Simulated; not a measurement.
# La_Li (−1) in a 54-atom cell of LiF (Fm-3m), part 2 of 2

One charge state (−1) of a substitutional impurity in LiF (Fm-3m), run in a cell of 54 host atoms with 1 Li taken out and 1 La put in.

Plane-wave PAW DFT, PBEsol; relaxation and single points of a defect supercell at fixed charge in a uniform background.

So far: Set-up; Relaxation, PBEsol.

### 2. Relaxation, PBEsol (continued)

Level of this step: plane-wave PAW DFT, PBEsol; relaxation of all atoms of a defect supercell at fixed charge in a uniform background; PAW set soft_1.

The steps of the relaxation:

| step | energy less that of the first step (eV) | largest force component (eV/Å) |
| --- | --- | --- |
| 1 | 0.0000 | 8.2538 |
| 2 | -6.2880 | 3.6397 |
| 3 | -8.6670 | 1.5223 |
| 4 | -9.0033 | 1.0992 |
| 5 | -9.1782 | 0.2495 |
| 6 | -9.2678 | 0.2070 |
| 7 | -9.3223 | 0.0877 |
| 8 | -9.3225 | 0.1345 |
| 9 | -9.3039 | 0.1230 |
| 10 | -9.3290 | 0.0117 |

Relaxation step 9 was tried and not accepted.

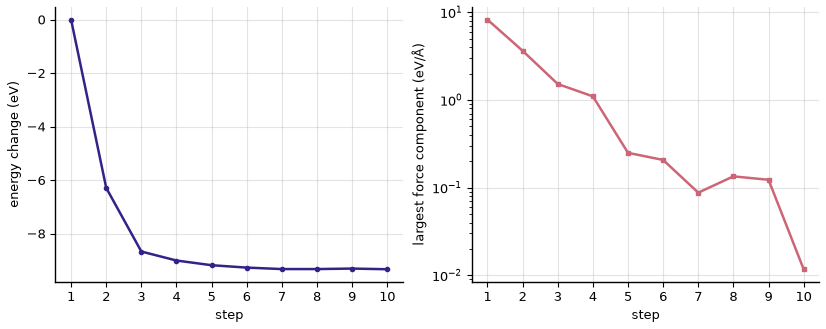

Energy and largest force along the relaxation.

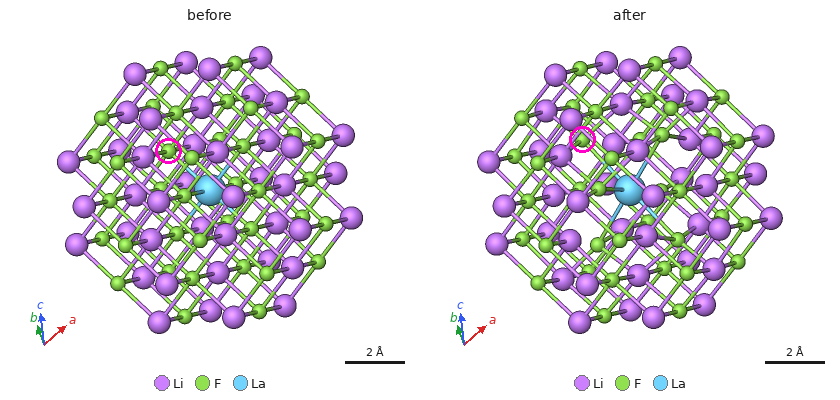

Before and after: the atoms that start within 5 Å of the centre. F34, which moves most, is ringed if it is among them.

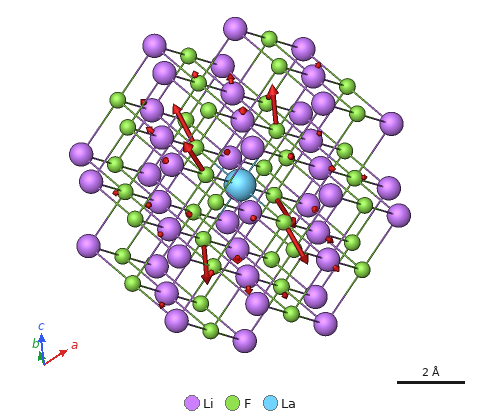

Displacements in the relaxation from the typed sites near the centre, exaggerated, the mean shift taken out; the longest in the cell stands for 0.48 Å.

The atoms that moved most (Å, from the sites as typed, ahead of the random displacement, the mean shift of all atoms taken out):

| atom | dx | dy | dz | length |
| --- | --- | --- | --- | --- |
| F34 | 0.375 | 0.227 | -0.188 | 0.476 |
| F44 | -0.372 | -0.205 | 0.187 | 0.464 |
| F46 | 0.223 | 0.359 | -0.181 | 0.460 |
| F32 | -0.204 | -0.358 | 0.200 | 0.458 |
| F28 | 0.200 | 0.187 | -0.356 | 0.449 |
| F50 | -0.187 | -0.190 | 0.357 | 0.446 |
| Li53 | 0.089 | 0.083 | -0.004 | 0.122 |
| Li37 | -0.008 | -0.082 | 0.081 | 0.116 |

The largest force component ends at 0.0117 eV/Å, within the tolerance of 0.02 eV/Å. The energy fell by 9.33 eV, counted from the randomly displaced start.

Neighbours of La51 at the end:

| atom | distance (Å) |
| --- | --- |
| F28 | 2.375 |
| F50 | 2.375 |
| F32 | 2.379 |
| F46 | 2.379 |
| F34 | 2.391 |
| F44 | 2.396 |
| Li39 | 2.894 |
| Li15 | 2.896 |
| Li33 | 2.897 |
| Li45 | 2.899 |
| Li21 | 2.911 |
| Li9 | 2.914 |
| Li35 | 2.933 |
| Li13 | 2.936 |
| Li47 | 2.939 |
| Li49 | 2.940 |

### 3. Single point

The relaxed structure is kept and the sampling changed to a 2×2×2 shifted mesh. This run also reports how far each state near the gap is spread, and the spin density at the nuclei.

The sampling is now a 2×2×2 shifted mesh.

qm1_M1.point/input.yaml reads:

```yaml
crystal:
  checkpoint: "../qm1_M1.relax.run"
  host: checkpoint
total_charge: -1
basis:
  ecutwfc: 420
  xc_grid: 2
hamiltonian:
  xc: pbesol
  pseudopotentials: { kind: paw, paw: { folder: soft_1 }, xc_functional: pbe }
kpoints:
  mp_grid: { grid: [2, 2, 2], shift: [0.5, 0.5, 0.5] }
magnetization:
  spin_polarized: true
  initial_magnetization: 1
  spin_locking: { lock_magnetization: hard }
scf:
  occupations: { method: fermi_dirac, width: 0.01 }
  max_iter: 80
output:
  forces: true
  eigenvalues: true
  charged_corrections:
    epsilon: 2.09
    static_epsilon: 9.46
    defect_position: [0.666667, 0.666667, 0.333333]
  eigenstates: { localisation: true }
  populations: true
  efg: {}
checkpoint:
  read: "../qm1_M1.relax.run"
  write: "../qm1_M1.point.run"
  compress: false
  write_wavefunctions: false
  write_every: 100000
```

Command:

```bash
> dft run input.yaml --threads 4 --pin off --max-ram 7536MiB --backend cpu --events-out ev --progress --plain --runs-dir out
```

Numbers of over 12 decimals in the logs are rounded to 6 here.

Output:

```text
[...]
crystal.checkpoint: the structure is that of <dir>, a `relax` run, at its step 10: its result, under pbesol at a charge of -1 e; 54 atoms read, 0 with a starting moment; crystal.structure_sha256 for this input is
La: projections on atomic orbitals take those of the free atom [Kr 4d10] 4f0 5s2 5p6 5d1 6s2, of charge +0.00 (hamiltonian.pseudopotentials.projection_atoms); the dataset's partial waves leave at most 1.9e-5 of an orbital's norm unspanned inside its sphere
La: output.efg is read without spin–orbit coupling, which moves field gradients at and beside such atoms by some per cent and up to a factor of two; PAW files take it under magnetization.noncollinear and magnetization.spin_orbit
[...]
Crystal: 54 atoms, lattice volume = 434.138 Å³
Basis set: ecut = 420 eV, 8441 PW (Γ), exchange–correlation on 120×120×120 points (8 copies of the dense FFT grid, shifted against one another)
Bands: 194, of which v1, the nominal top of the filled ones, is band 140 counted from 1 (139 counted from 0)
Symmetry: 1 space group operations
[...]
k-points: 4 of 8 (time reversal used)
[...]
Stability of the state it starts from, as read at its close in the collinear treatment: not read negative (Ritz values of 1 − χ₀K, real part plus size of imaginary part, from 0.36 to 0.58, by its mixing steps under no symmetry); [...]
Starting moments: Σ|m| = 1 μB on 54 of 54 sites; this step starts from the density that it was given
[...]
iter 1 solved again at ethr=3.01e-6 eV; its pass at ethr=3.10e-3 eV (dr2=8.41e-3 eV) is discarded
[...]
SCF iter  10: F=-33117.246457 eV  HF=-33117.246457 eV  |F-HF|=0.00e0  |Δ(HF+E_count)|=   2.82e-9  Δρ=3.04e-7 (↑3.04e-7 ↓3.01e-7)  dr2=1.01e-9  dr2_m=1.29e-10  M=1.000 μB ∫|m|=2.211 μB  ethr=7.05e-12  ⟨swp⟩=3.4  Hψ=3946  notcnv=0
SCF 1 converged in 10 iterations: F = -33117.246457 eV  dr2 = 1.01e-9
[...]
SCF converged after 10 iterations
[...]
Magnetization: 1.0000 μB (140.0000 up, 139.0000 down)
Absolute magnetization: 2.2143 μB (∫|ρ↑−ρ↓|, with the PAW one-centre terms)
[...]
Per-site moments (μB) at R_I (Å): [(-1.829991708761295e-5, 0.718373), (6.612587910184718e-5, 0.803023), (0.000288765, 0.802306), [... 51 left out ...]
Free energy (F): -33117.246457 eV
[...]
Internal energy: -33117.246457 eV  (E = F + TS)
E sigma→0 (E₀):  -33117.246457 eV
Fermi energy:    10.521103 (↑ 10.520946, ↓ 10.573480) eV
[...]
--- Forces (eV/Å), atoms counted from 1 ---
  atom   1  Li     0.00372854     0.00178599    -0.02080754
  atom   2  F     -0.00705335    -0.00834575     0.00835574
  [... 12 atoms left out ...]
  atom  15  Li    -0.00022847    -0.02398663    -0.01519689
  [... 12 atoms left out ...]
  atom  28  F     -0.00045933     0.00542712    -0.09482555
  [... 3 atoms left out ...]
  atom  32  F      0.04665651    -0.05993738    -0.00812678
  [... 1 atom left out ...]
  atom  34  F      0.04465636    -0.05867521     0.01087874
  [... 4 atoms left out ...]
  atom  39  Li    -0.02623445    -0.00244056    -0.01840043
  [... 4 atoms left out ...]
  atom  44  F     -0.04439213     0.05236434    -0.01033817
  atom  45  Li     0.02746791     0.00015672     0.01716825
  atom  46  F     -0.04997792     0.05888951     0.00265036
  [... 3 atoms left out ...]
  atom  50  F     -0.00511817    -0.00612610     0.09508218
  atom  51  La    -0.00052197    -0.00075336    -0.00385005
  [... 3 atoms left out ...]
  max |Σ_I F_I| component: 4.65e-6 eV/Å
--- PAW observables at the nuclei: V_zz in 10²¹ V/m², potentials from the cell's mean, atoms counted from 1 ---
  [... 28 lines on atoms farther from the defect left out ...]
  atom  15  Li V_zz =    +0.048830   η = 0.4696   by run symmetry: allowed
            electrostatic potential = -167.620071 V   contact ρ = 93.030799 e/Å³   contact ρ_s (e/Å³): all electrons +0.199609, valence +0.198782
  [... 24 lines on atoms farther from the defect left out ...]
  atom  28  F  V_zz =    -1.948444   η = 0.4571   by run symmetry: allowed
[...]
atom  32  F  V_zz =    -1.963566   η = 0.4931   by run symmetry: allowed
[...]
atom  34  F  V_zz =    -1.682390   η = 0.8464   by run symmetry: allowed
[...]
atom  39  Li V_zz =    +0.054749   η = 0.9464   by run symmetry: allowed
[...]
atom  44  F  V_zz =    -1.707968   η = 0.8917   by run symmetry: allowed
[...]
atom  45  Li V_zz =    +0.060146   η = 0.9344   by run symmetry: allowed
[...]
atom  46  F  V_zz =    -1.961146   η = 0.5159   by run symmetry: allowed
[...]
atom  50  F  V_zz =    -1.896551   η = 0.4471   by run symmetry: allowed
[...]
atom  51  La V_zz =   -13.557897   η = 0.1927   by run symmetry: allowed
[...]
--- Charged-cell corrections in eV (Makov–Payne, q = -1.000 e, ε = 2.090 of the electrons, 9.460 with the ions) ---
[...]
E_corr1          = +1.314032  (monopole, q²α_M/2εL)
  F Makov-Payne    = n/a  (the rows are of the electrons' constant alone; dft place-levels tells what screens the charge)
[...]
--- Band table (eV; the first three rows and the last of 8) ---
[...]
[... further k-points left out ...]
--- Löwdin populations: 54 sites ---
  site symbol       q [e]    m [muB]
     0     Li      2.2219     0.0003
     1      F      7.7221    -0.0001
  [... 12 atoms left out ...]
    14     Li      2.2292     0.0265
  [... 12 atoms left out ...]
    27      F      7.6004     0.0139
  [... 3 atoms left out ...]
    31      F      7.6023     0.0126
  [... 1 atom left out ...]
    33      F      7.6072     0.0033
  [... 4 atoms left out ...]
    38     Li      2.2323    -0.0035
  [... 4 atoms left out ...]
    43      F      7.6087     0.0034
    44     Li      2.2337    -0.0024
    45      F      7.6025     0.0123
  [... 3 atoms left out ...]
    49      F      7.6004     0.0136
    50     La     11.6862     0.8074
  [... 3 atoms left out ...]
  spilling = 0.006116 (of n_electrons = 279.000000)
```

Wall time 84 s (4 threads of Arm Neoverse V1, shared host); peak memory 2 GiB.

In the SCF lines HF is the Harris–Foulkes energy and dr2 the Hartree energy of the density residual, in eV; the loop may stop once dr2 is under the threshold and the program's other checks hold. Hψ counts applications of the Hamiltonian.

Under PBEsol at a 2×2×2 shifted mesh the largest force component on this structure is 0.10 eV/Å.

States next to the filling edge at the first k-point, on the run's own zero (eigenstates.tsv). The participation number counts the atoms that a state is spread over, of 54; bands count from 0.

| spin | band | energy (eV) | occupation | participation | largest share on | share |
| --- | --- | --- | --- | --- | --- | --- |
| down | 133 | 2.011 | 1.00 | 15.6 | F18 | 0.12 |
| down | 134 | 2.050 | 1.00 | 11.1 | F12 | 0.15 |
| down | 135 | 2.076 | 1.00 | 13.9 | F48 | 0.13 |
| down | 136 | 2.286 | 1.00 | 8.3 | F36 | 0.15 |
| down | 137 | 2.408 | 1.00 | 13.5 | F28 | 0.12 |
| down | 138 | 10.038 | 1.00 | 8.0 | La51 | 0.30 |
| down | 139 | 11.047 | 0.00 | 10.4 | La51 | 0.27 |
| down | 140 | 11.167 | 0.00 | 5.9 | La51 | 0.39 |
| down | 141 | 11.321 | 0.00 | 2.1 | La51 | 0.68 |
| down | 142 | 11.464 | 0.00 | 14.7 | La51 | 0.23 |
| down | 143 | 11.552 | 0.00 | 1.3 | La51 | 0.86 |
| up | 134 | 2.035 | 1.00 | 11.7 | F12 | 0.14 |
| up | 135 | 2.062 | 1.00 | 15.1 | F36 | 0.11 |
| up | 136 | 2.276 | 1.00 | 8.3 | F36 | 0.15 |
| up | 137 | 2.389 | 1.00 | 13.5 | F34 | 0.11 |
| up | 138 | 9.827 | 1.00 | 8.5 | La51 | 0.29 |
| up | 139 | 10.111 | 1.00 | 5.8 | La51 | 0.39 |
| up | 140 | 10.911 | 0.00 | 7.7 | La51 | 0.33 |
| up | 141 | 11.197 | 0.00 | 1.7 | La51 | 0.75 |
| up | 142 | 11.293 | 0.00 | 5.0 | La51 | 0.44 |
| up | 143 | 11.434 | 0.00 | 1.9 | La51 | 0.72 |
| up | 144 | 11.475 | 0.00 | 1.3 | La51 | 0.89 |

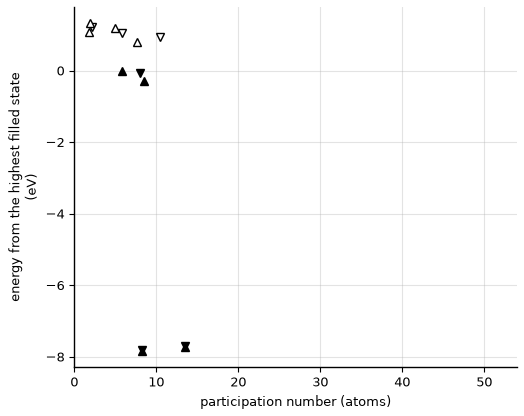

States next to the filling edge at the first k-point: energy against spread. Filled marks are occupied, open marks empty; triangles up and down are the spins.

Under PBEsol at the first k-point of a 2×2×2 shifted mesh, the highest filled state is spin up, spread over 6 of 54 atoms, and the lowest empty one, 0.80 eV above it, is spin up, spread over 8 of 54 atoms.

Valence electrons by atom (Löwdin), nearest atoms first, with the excess over far atoms of the same element, which can also hold differences between inequivalent host sites (the log counts sites from 0):

| atom | distance from the centre (Å) | electrons | excess |
| --- | --- | --- | --- |
| La51 | 0.01 | 11.686 | - |
| F50 | 2.37 | 7.600 | -0.122 |
| F46 | 2.38 | 7.602 | -0.120 |
| F28 | 2.38 | 7.600 | -0.122 |
| F32 | 2.38 | 7.602 | -0.120 |
| F44 | 2.39 | 7.609 | -0.113 |
| F34 | 2.40 | 7.607 | -0.115 |
| Li15 | 2.89 | 2.229 | 0.006 |

The largest moments in the atoms' spheres: La51 0.15, Li33 0.03, Li15 0.02, F28 0.02, F50 0.02, F32 0.02 μB.

From the caveats of place-levels on the PBEsol run of this state at a 2×2×2 shifted mesh, each cut to its opening words:

- charge −1 (1 μB): its alignment with the host at atomic sites is doubtful: the cell is too small to show whether the defect's potential has decayed: take a larger one

### 4. Outcome

```
charge                                                                 : −1
total moment                                                           : 1.00 μB, locked in the input
energy gained in the first finished relaxation of this state as set up : 9.33 eV, from the randomly displaced start
largest displacement from the ideal sites                              : 0.48 Å
neighbours of La51                                                     : F 2.38, F 2.38, F 2.38, F 2.38, F 2.39, F 2.40 Å
correction by place-levels, image charge and alignment (PBEsol)        : -0.57 eV
move of La51 off its site                                              : 0.01 Å
highest filled state at the first k-point                              : spin up, spread over 6 of 54 atoms
lowest empty state at the first k-point                                : 0.80 eV above it, spin up, spread over 8 of 54 atoms
```

In words: At charge −1 the cell relaxes by 9.33 eV from its start (a figure that depends in part on that start) in its first finished relaxation; after the last one (PBEsol) atoms stand up to 0.48 Å from the ideal sites; at the first k-point the highest filled state is spread over 6 of 54 atoms and the lowest empty one lies 0.80 eV above it. place-levels (PBEsol) holds charge −1 at 1 μB, and puts (0/−1) at 8.86 eV above the valence top, with a gap of 9.06 eV. The energy fell by 9.329 eV from the randomly displaced start; against the sites as typed, F34 ends farthest off, by 0.48 Å, once the mean shift is taken out. Against a neutral run at the same places, place-levels reads the difference in charge as narrow (1.19 Å where it is widest against the cell, wide from 1.20 Å); the carrier so read can be that of either run. Limits: the images are only 8.5 Å apart; PBEsol makes the gap too small and tends to spread out bound carriers; spin–orbit coupling, which can matter with heavy atoms, is left out.

[Logs are printed without paths, hosts, clocks, repeated set-up lines and the standing remarks that a program may print on its own settings, such as how far it seeks lower states.]

[Hosts, paths, dates, database ids (printed as entryN), source tags and the programs' standing remarks are cut or masked in the printed files.]

[A defect's name tells the site on which it was built; relaxed atoms can leave that site.]

[For some hosts the program warned that the k-mesh of the response run may be too coarse for force constants and the static dielectric constant; such warnings are not shown here.]
